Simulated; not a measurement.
# ZrS2: the cost of one run

Program: an electronic-structure code. Level of theory: DFT LDA, scalar-relativistic, plane waves, PAW. These are calculated values, not measurements.

1 further run of the same task is left out (set aside as unsound or not needed).

## Step 1: The structure to begin with

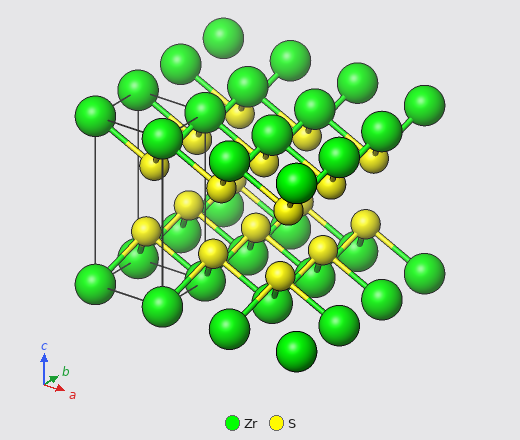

Start, viewed slightly off an axis; zirconium green, sulfur yellow. 3×3×1 cells are drawn. Atoms on the faces are drawn again on the opposite ones.

As a file:

```cif
data_structure
_symmetry_space_group_name_H-M 'P 1'
_symmetry_Int_Tables_number 1
_cell_length_a 3.5951
_cell_length_b 3.5951
_cell_length_c 5.6519
_cell_angle_alpha 90.000
_cell_angle_beta 90.000
_cell_angle_gamma 120.000
_cell_volume 63.26
loop_
_atom_site_label
_atom_site_type_symbol
_atom_site_fract_x
_atom_site_fract_y
_atom_site_fract_z
_atom_site_occupancy
Zr1 Zr 0.00000 0.00000 0.00000 1
S1 S 0.33333 0.66667 0.25687 1
S2 S 0.66667 0.33333 0.74313 1
```

This cell was relaxed beforehand with the same method: volume 21.09 Å³/atom, gap on the mesh 0.46 eV.

## Step 2: Relaxing at 2 GPa

At a set pressure the run lowers the enthalpy E + PV, so the energy alone may rise along the way.

File input.yaml:

```yaml
crystal:
  lattice:
    - [3.5950567213, 0.0, 0.0]
    - [-1.7975283606, 3.1134104487, 0.0]
    - [0.0, 0.0, 5.6519434377]
  atoms:
    - { symbol: Zr, position: [0.0, 0.0, 0.0] }
    - { symbol: S, position: [0.3333333333, 0.6666666667, 0.2568700822] }
    - { symbol: S, position: [0.6666666667, 0.3333333333, 0.7431299178] }
basis:
  ecutwfc: 420
kpoints:
  mp_grid: { grid: [12, 12, 6] }
hamiltonian:
  xc: lda
scf:
  occupations: { method: fixed }
output:
  forces: true
  stress: true
  eigenvalues: true
relax:
  adjacent_minimum: "off"
  f_tol: 0.001
  max_steps: 60
  cell: { stress_tol: 0.02, p_target: 2.0 }
```

Started as:

```console
$ dft run input.yaml --threads 1 --pin off --max-ram 3072MiB --backend cpu --events-out ev --progress --plain --runs-dir out
```

Q: Estimate wall time and peak memory on 1 thread of AMD EPYC 9R45 (Zen 5), shared host.

About 15 s, with a peak of 0.44 GiB.
